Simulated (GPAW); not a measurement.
## AlP (F-43m): ε∞ against the local-field cutoff

The size of the dielectric matrix of AlP (F-43m) is raised step by step, on the same bands.

The structure is cubic, space group F-43m (No. 216). Conventional cell: a = 5.451 Å, b = 5.451 Å, c = 5.451 Å, α = 90.00°, β = 90.00°, γ = 90.00°. P on site c has 4 Al at 2.36 Å as nearest neighbours. Al on site a has 4 P at 2.36 Å as nearest neighbours.

Method: GPAW 26.7.0, PBE, RPA, k-mesh 11×11×11, Lorentzian half width 0.15 eV.

Launch of the response step: `OMP_NUM_THREADS=1 python df.py`. The series took 86 s in all, its band step included, on 1 thread of Arm Neoverse V1, with other jobs on the host.

```tsv
cutoff (eV)	time of the step (s)	ε∞
40	4	7.7127
60	5	7.5330
100	6	7.4787
150	13	?
```

The number of plane waves grows as cutoff^(3/2); a common extrapolation takes the result as linear in its inverse.

Working, on the rows shown:

| x = cutoff^(−3/2) (eV^−3/2) | y = ε∞ |
| --- | --- |
| 0.00395285 | 7.7127 |
| 0.00215166 | 7.533 |
| 0.001 | 7.4787 |

Means: x̄ = 0.0023682, ȳ = 7.5748. Σ(x − x̄)(y − ȳ) = 0.0003591, Σ(x − x̄)² = 4.430e-06. Slope = 0.0003591 / 4.430e-06 = 81.05; intercept = ȳ − slope · x̄ = 7.3829. The line misses the rows shown by at most 0.024.

Task: What does the fit predict for the withheld row, and how well does it do?

Result: At x = 0.00054433 the line gives y = 7.427. The run gave 7.4752, so the extrapolation is off by 0.048, 20 % of the range in the table. The law describes these rows poorly: it misses even the rows shown by over a tenth of the range.

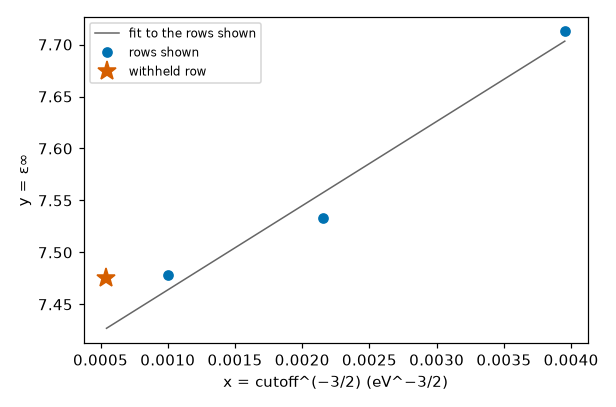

Refitted with all rows, the slope is 71.53 and the intercept 7.4131. The line reaches 7.413 at infinite cutoff, 0.8 % from the last run, while the last two runs differ by 0.05 %. ε∞ moves in steps as shells of reciprocal vectors enter, so the limit is good only to about the larger of these. The cell comes from an older database entry, whose edges can be off by a per cent or so. Excitons are left out; PBE gaps are as a rule too small. The values come from a sum over the points of one k-mesh and carry its error, which grows as the direct gap shrinks.

[Logs are printed without paths, hosts, clocks, repeated set-up lines and the standing remarks that a program may print on its own settings, such as how far it seeks lower states.]
